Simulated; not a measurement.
**Run report: WS2, field-gradient calculation (part 1 of 2)**

System: WS2 (P6₃/mmc, 6 atoms in the cell).
Method: DFT, PBE, plane waves, PAW, spin-polarised.

The structure derives from an entry of the Crystallography Open Database. Figures and captions count atoms from 1; the log counts them from 0 in places.

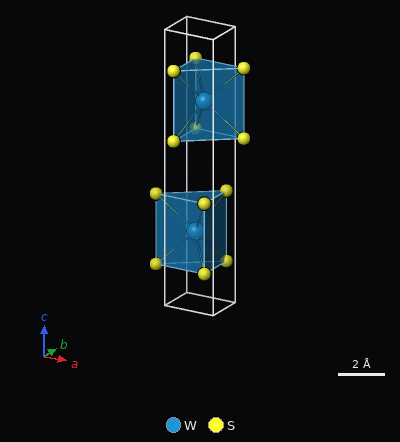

The input geometry (polyhedral view of the cell of the calculation, seen slightly off an axis; polyhedra are completed across the faces of the cell).

The input:
```yaml
crystal:
  lattice:
    - [3.1532, 0.0, 0.0]
    - [-1.5766, 2.7307513032, 0.0]
    - [0.0, 0.0, 12.323]
  atoms:
    - { symbol: W, position: [0.3333333333, 0.6666666667, 0.25], spin: 2.0 }
    - { symbol: W, position: [0.6666666667, 0.3333333333, 0.75], spin: 2.0 }
    - { symbol: S, position: [0.3333333333, 0.6666666667, 0.6225] }
    - { symbol: S, position: [0.6666666667, 0.3333333333, 0.1225] }
    - { symbol: S, position: [0.3333333333, 0.6666666667, 0.8775] }
    - { symbol: S, position: [0.6666666667, 0.3333333333, 0.3775] }
magnetization:
  spin_polarized: true
kpoints:
  mp_grid: { grid: [16, 16, 4] }
scf:
  occupations: { method: fermi_dirac, width: 0.02 }
  mixing: { preconditioner: ldos }
hamiltonian:
  xc: pbe
  pseudopotentials: { kind: paw }
output:
  forces: true
  stress: true
  populations: true
  efg: { quadrupole_moments_barn: { S: -0.0694 }, contact_densities: true }
  write_density: true
  write_potential: true
  elf: true
  volumetric_format: npy
```

Run on 1 thread of Intel Xeon (Sapphire Rapids), 64 GiB of memory available, shared host.

Launched with:
```bash
dft run input.yaml --threads 1 --pin off --max-ram 3072MiB --backend cpu --events-out ev --progress --plain --runs-dir out
```

The program's output:
```
W: output.efg is read without spin–orbit coupling, which moves field gradients at and beside such atoms by some per cent and up to a factor of two; PAW files take it under magnetization.noncollinear and magnetization.spin_orbit
Engine: dft, x86_64-unknown-linux-gnu
Pseudopotentials: kind: paw
Pseudopotential: W, paw, valence charge 14, recommended cutoff 420 eV (normal), W.paw
Pseudopotential: S, paw, valence charge 6, recommended cutoff 420 eV (normal), S.paw
Functional definition: PBE
  parameter kappa = 0.804
  parameter beta = 0.06672455060314922
  exchange = pbe_x(kappa = kappa, mu = beta*pi^2/3)
  correlation = pbe_c(beta = beta)
Crystal: 6 atoms, lattice volume = 106.108 Å³
Basis set: ecut = 420 eV, 2057 PW (Γ), exchange–correlation on 48×48×180 points (8 copies of the dense FFT grid, shifted against one another)
Bands: 34, of which v1, the nominal top of the filled ones, is band 26 counted from 1 (25 counted from 0)
Symmetry: 24 space group operations
Space group: P63/mmc (ITA 194), of the structure as read, at distance tolerance 4.7e-5 Å
Magnetic group: BNS 194.263 (UNI 1493), of the structure as read, at distance tolerance 4.7e-5 Å
k-points: 90 of 1024
Non-local potential: W, projectors of the file, l = 0: 3, l = 1: 2, l = 2: 2, l = 3: 1
Non-local potential: S, projectors of the file, l = 0: 2, l = 1: 2, l = 2: 2
PAW form: soft (Blöchl's): semilocal exchange-correlation on the pseudo side does not see the compensation charge
PAW one-centre angular grid: W, 590 points (default); XC on 64 Gauss nodes
PAW one-centre angular grid: S, 110 points (default); XC on 64 Gauss nodes
Initial density: superposition of atomic densities (chi_scale 0.1, normalization cell)
Starting moments: Σ|m| = 4 μB on 2 of 6 sites
Initial wavefunctions: pseudopotential atomic-orbital guess
Functional: x = pbe(κ = 0.804, μ = 0.2195149727645171), c = pbe(β = 0.06672455060314922)
spin=Collinear: LDOS preconditioning applied to the charge; magnetization (m = ρ↑ − ρ↓) channel mixes plain (no charge-response kernel on spin).
SCF iter   1: F=—  HF=-24384.126332 eV  |F-HF|=—  |Δ(HF+E_count)|=         —  Δρ=5.16e-2 (↑5.16e-2 ↓3.52e-2)  dr2=2.62e0  dr2_m=1.34e0  M=0.000 μB ∫|m|=0.469 μB  β_m=0.30  ethr=3.10e-3  ⟨swp⟩=7.1  Hψ=29385  notcnv=0
Mixer restart at iter 1: flushing history
SCF iter   2: F=—  HF=-24382.997762 eV  |F-HF|=—  |Δ(HF+E_count)|=    1.13e0  Δρ=3.21e-2 (↑3.21e-2 ↓2.65e-2)  dr2=5.47e-1  dr2_m=6.74e-1  M=0.000 μB ∫|m|=0.375 μB  β_m=0.47  ethr=3.10e-3  ⟨swp⟩=2.2  Hψ=10956  notcnv=0  defer=402
SCF iter   3: F=—  HF=-24382.760625 eV  |F-HF|=—  |Δ(HF+E_count)|=   2.37e-1  Δρ=1.13e-2 (↑1.13e-2 ↓8.34e-3)  dr2=9.43e-2  dr2_m=7.93e-2  M=0.000 μB ∫|m|=0.189 μB  β_m=0.52  ethr=1.05e-3  ⟨swp⟩=2.5  Hψ=10146  notcnv=0  defer=402
SCF iter   4: F=—  HF=-24382.751342 eV  |F-HF|=—  |Δ(HF+E_count)|=   9.28e-3  Δρ=5.49e-3 (↑2.00e-3 ↓5.49e-3)  dr2=1.60e-1  dr2_m=8.15e-3  M=0.000 μB ∫|m|=0.092 μB  β_m=0.43  ethr=1.81e-4  ⟨swp⟩=3.4  Hψ=12331  notcnv=0  defer=405
SCF iter   5: F=—  HF=-24382.742866 eV  |F-HF|=—  |Δ(HF+E_count)|=   8.48e-3  Δρ=9.85e-4 (↑9.09e-4 ↓9.85e-4)  dr2=3.41e-4  dr2_m=7.20e-4  M=0.000 μB ∫|m|=0.050 μB  β_m=0.71  ethr=1.81e-4  ⟨swp⟩=3.0  Hψ=10706  notcnv=0  defer=408
SCF iter   6: F=—  HF=-24382.743687 eV  |F-HF|=—  |Δ(HF+E_count)|=   8.21e-4  Δρ=2.77e-4 (↑1.99e-4 ↓2.77e-4)  dr2=6.37e-5  dr2_m=4.58e-5  M=0.000 μB ∫|m|=0.013 μB  β_m=0.86  ethr=6.56e-7  ⟨swp⟩=2.7  Hψ=11847  notcnv=0  defer=408
SCF iter   7: F=—  HF=-24382.743730 eV  |F-HF|=—  |Δ(HF+E_count)|=   4.34e-5  Δρ=4.81e-5 (↑4.81e-5 ↓3.19e-5)  dr2=3.72e-6  dr2_m=9.50e-7  M=0.000 μB ∫|m|=0.002 μB  β_m=0.82  ethr=1.23e-7  ⟨swp⟩=2.2  Hψ=11014  notcnv=0  defer=408
SCF iter   8: F=—  HF=-24382.743732 eV  |F-HF|=—  |Δ(HF+E_count)|=   1.45e-6  Δρ=1.43e-5 (↑1.43e-5 ↓1.02e-5)  dr2=4.13e-7  dr2_m=9.38e-8  M=0.000 μB ∫|m|=0.001 μB  β_m=0.86  ethr=7.14e-9  ⟨swp⟩=2.0  Hψ=10396  notcnv=0  defer=408
SCF iter   9: F=—  HF=-24382.743732 eV  |F-HF|=—  |Δ(HF+E_count)|=   2.41e-7  Δρ=2.01e-6 (↑1.97e-6 ↓2.01e-6)  dr2=6.63e-9  dr2_m=3.09e-9  M=0.000 μB ∫|m|=0.000 μB  β_m=0.87  ethr=7.94e-10  ⟨swp⟩=2.0  Hψ=8902  notcnv=0  defer=408
SCF iter  10: F=—  HF=-24382.743732 eV  |F-HF|=—  |Δ(HF+E_count)|=   6.52e-9  Δρ=4.28e-7 (↑4.28e-7 ↓4.04e-7)  dr2=1.93e-10  dr2_m=1.38e-10  M=0.000 μB ∫|m|=0.000 μB  β_m=0.93  ethr=1.28e-11  ⟨swp⟩=2.1  Hψ=10586  notcnv=0  defer=408
SCF iter  11: F=-24382.743732 eV  HF=-24382.743732 eV  |F-HF|=3.64e-12  |Δ(HF+E_count)|=  3.24e-10  Δρ=1.16e-7 (↑1.16e-7 ↓1.16e-7)  dr2=4.16e-11  dr2_m=8.16e-12  M=0.000 μB ∫|m|=0.000 μB  ethr=1.00e-12  ⟨swp⟩=10.6  Hψ=35660  notcnv=0
SCF 1 converged in 11 iterations: F = -24382.743732 eV  dr2 = 4.16e-11
  greatest PAW one-centre occupation: 1.000 electrons in one spin orbital (limit 2), on the W atom at site 1 (counted from 0), in its partial waves of l = 0
```

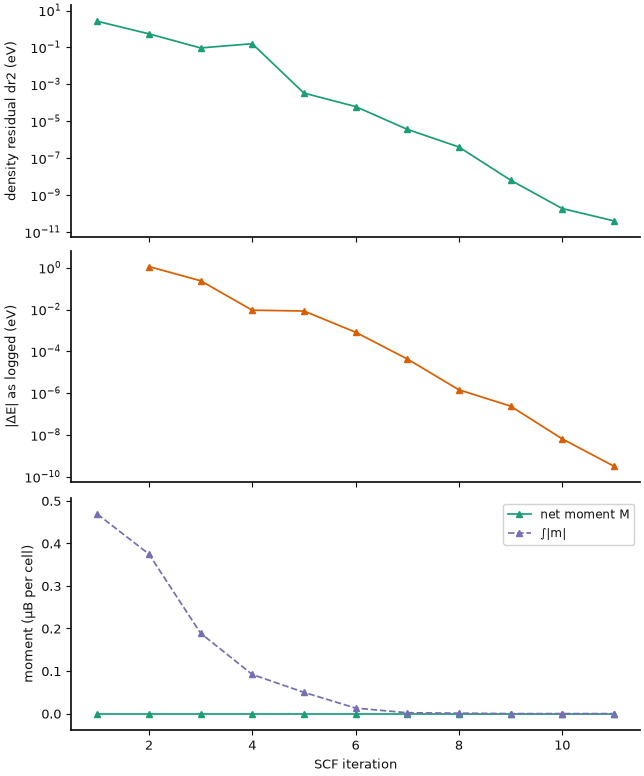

Convergence of the self-consistent field: density residual dr2, size of the energy change and magnetic moment against the SCF iteration. The residual falls almost steadily, with no more than small rises. The net moment stays at 0.0 μB per cell, and ∫|m| falls to zero.

```
WARN: the starting moments were not kept: the SCF closed with an absolute magnetisation of 4.7e-6 μB, where they sum to 4 μB in size (2 sites). That is at most 0.1 of that sum. Measured as dr2_m measures the in/out step, that magnetisation stands 1.1e-12 eV from none, at or under the dr2_threshold of 1.0e-7 eV: it is no larger than a step whose dr2_m would equal this threshold. The system may hold no moment; this SCF shows only that its start led to no more than that. To try another start: raise the starting moments (crystal.atoms[].spin, magnetization.per_species, magnetization.initial_magnetization, or on a non-collinear deck that types none of these the spinor_matrix: blocks that start its atoms; where the total moment is fixed, keep their sum and leave initial_magnetization as it is; typed ones take the place of any that the run laid by itself, positive ones on a crystal's lanthanoids without a Hubbard term where scf.initial_density.shell_occupations: [] is typed) or, if the notice of its spin-set hold's release reads "site moments contracting" or "site moments show no strong build", lengthen the hold (scf.mixing.spin_hold: { on: { confirm: 4 } }). Each may lead to a state that holds a moment. A second SCF, from the converged charge density, with the starting moments and any scf.initial_density.shell_occupations laid on it anew, would have followed, and was not run: the deck does not ask for one (magnetization.retry_lost_moments is false, the default). To let it run, set magnetization.retry_lost_moments: true and run the deck again, where that key's refused combinations let it; where memory then withholds it, that run's warning says so.
SCF converged after 11 iterations
Magnetization: 0.0000 μB (26.0000 up, 26.0000 down)
Absolute magnetization: 0.0000 μB (∫|ρ↑−ρ↓|, with the PAW one-centre terms)
Spin contamination: 0.0000 ħ² per cell (⟨S²⟩ above its minimum at these occupations)
Per-site moments (μB) at R_I (Å): [(2.5412145107326006e-8, 0.9919606871705685), (2.541214510826489e-8, 0.9919606871705683), (3.00336879243118e-9, 0.9919606871705683), (3.0033687864247905e-9, 0.9919606871705685), (3.003368776844128e-9, 0.9919606871705683), (3.0033688076522745e-9, 0.9919606871705685)]
Free energy (F): -24382.743732 eV
Harris-Foulkes:  -24382.743732 eV  (|F-HF|=3.64e-12)
Internal energy: -24382.743732 eV  (E = F + TS)
E sigma→0 (E₀):  -24382.743732 eV
Fermi energy:    12.248975 eV
--- Per-component energies (eV) ---
  E_band       = -370.211012
  E_kinetic    = 1334.904515
  E_local      = -3493.841884  (includes V_loc(G=0)·N_el)
  E_nonlocal   = 114.811049
  E_hartree    = 1387.807451
  E_xc         = -925.294694
  E_vxc        = -831.405957  (∫ρ·V_xc dr)
  E_paw        = -19526.365102  (= ΣΔE_a)
  E_vpaw       = -270.293268  (= ΣTr[D̂ρ^β])
  E_aug_tail   = -0.000124  (compensation charges beyond the density's cutoff)
  E_ewald      = -3274.764942
  E_smearing   = -0.000000  (= −TS)
  E_closure    = 0.000000  (closes the sum)
  Σ components = -24382.743732   (vs F -24382.743732, Δ=0.00e0)
--- Forces (eV/Å), atoms counted from 1 ---
  atom   1  W     -0.00000000    -0.00000000    -0.00000000
  atom   2  W      0.00000000     0.00000000     0.00000000
  atom   3  S      0.00000000    -0.00000000    -0.11212065
  atom   4  S      0.00000000     0.00000000    -0.11212065
  atom   5  S     -0.00000000    -0.00000000     0.11212065
  atom   6  S      0.00000000     0.00000000     0.11212065
  max |Σ_I F_I| component: 1.39e-17 eV/Å
--- Stress (GPa, compression-positive) ---
        4.378010      -0.000000      -0.000000
        0.000000       4.378010       0.000000
       -0.000000       0.000000       4.344466
  P = ⅓ Tr σ = 4.3668 GPa (43.668 kbar)
--- PAW observables at the nuclei: V_zz in 10²¹ V/m², potentials from the cell's mean, atoms counted from 1 ---
  atom   1  W  V_zz =   -17.262348   η = 0.0000   by run symmetry: allowed
            electrostatic potential = -14806.121726 V   contact ρ = 8821988.326780 e/Å³   contact ρ_s (e/Å³): all electrons +0.000000, valence -0.000003
  atom   2  W  V_zz =   -17.262348   η = 0.0000   by run symmetry: allowed
            electrostatic potential = -14806.121726 V   contact ρ = 8821988.326780 e/Å³   contact ρ_s (e/Å³): all electrons +0.000000, valence -0.000003
  atom   3  S  V_zz =    -4.408410   η = 0.0000   by run symmetry: allowed   C_q = +7.3977 MHz
            electrostatic potential = -1638.731458 V   contact ρ = 19770.602956 e/Å³   contact ρ_s (e/Å³): all electrons -0.000003, valence -0.000003
  atom   4  S  V_zz =    -4.408410   η = 0.0000   by run symmetry: allowed   C_q = +7.3977 MHz
            electrostatic potential = -1638.731458 V   contact ρ = 19770.602956 e/Å³   contact ρ_s (e/Å³): all electrons -0.000003, valence -0.000003
  atom   5  S  V_zz =    -4.408410   η = 0.0000   by run symmetry: allowed   C_q = +7.3977 MHz
            electrostatic potential = -1638.731458 V   contact ρ = 19770.602956 e/Å³   contact ρ_s (e/Å³): all electrons -0.000003, valence -0.000003
  atom   6  S  V_zz =    -4.408410   η = 0.0000   by run symmetry: allowed   C_q = +7.3977 MHz
            electrostatic potential = -1638.731458 V   contact ρ = 19770.602956 e/Å³   contact ρ_s (e/Å³): all electrons -0.000003, valence -0.000003
--- Band table (eV; the first three rows and the last of 180) ---
  k-point 0 ↑: bands = ["-62.7627", "-62.7627", "-27.0660", "-27.0659", "-26.8832", "-26.8832", "-26.8832", "-26.8832", "-3.8693", "-3.6381", "-2.3242", "-1.8859", "4.1283", "5.1820", "7.9230", "8.2901", "8.2901", "8.3043", "8.3043", "9.5291", "9.5291", "9.5825", "9.5825", "10.2600", "10.5466", "11.7728", "14.0829", "14.0829", "14.0934", "14.0934", "14.1345", "14.1345", "14.3217", "14.3217"]
  k-point 1 ↑: bands = ["-62.7627", "-62.7627", "-27.0660", "-27.0659", "-26.8832", "-26.8832", "-26.8832", "-26.8832", "-3.8411", "-3.6794", "-2.2545", "-1.9465", "4.2533", "4.9813", "8.2111", "8.2921", "8.2921", "8.3021", "8.3021", "9.5369", "9.5369", "9.5747", "9.5747", "9.6448", "11.0311", "11.6961", "14.0799", "14.0799", "14.0802", "14.0802", "14.1733", "14.1733", "14.2985", "14.2985"]
  k-point 2 ↑: bands = ["-62.7627", "-62.7627", "-27.0660", "-27.0660", "-26.8832", "-26.8832", "-26.8832", "-26.8832", "-3.7665", "-3.7665", "-2.0962", "-2.0962", "4.5838", "4.5838", "8.2971", "8.2971", "8.2971", "8.2971", "8.8731", "8.8731", "9.5557", "9.5557", "9.5557", "9.5557", "11.4547", "11.4547", "14.0755", "14.0755", "14.0755", "14.0755", "14.2401", "14.2401", "14.2401", "14.2401"]
  k-point 89 ↓: bands = ["-62.7411", "-62.7411", "-27.1669", "-27.1669", "-27.1094", "-27.1094", "-26.9889", "-26.9889", "-1.2278", "-1.2278", "-1.1435", "-1.1435", "5.2816", "5.2816", "5.5898", "5.5898", "6.6611", "6.6611", "7.0368", "7.0368", "7.9633", "7.9633", "8.7042", "8.7042", "11.0573", "11.0573", "13.1529", "13.1529", "14.3698", "14.3698", "15.1584", "15.1584", "16.6046", "16.6046"]
--- Löwdin populations: 6 sites ---
  site symbol       q [e]    m [muB]
     0      W     13.5472     0.0000
     1      W     13.5472     0.0000
     2      S      6.1083    -0.0000
     3      S      6.1083    -0.0000
     4      S      6.1083    -0.0000
     5      S      6.1083    -0.0000
  spilling = 0.009084 (of n_electrons = 52.000000)
```

Run time: the run behind this (6 atoms in its input) needed 40 s of wall time on one thread of Intel Xeon Platinum 8488C (Sapphire Rapids). The machine was shared, and the program was a development build.
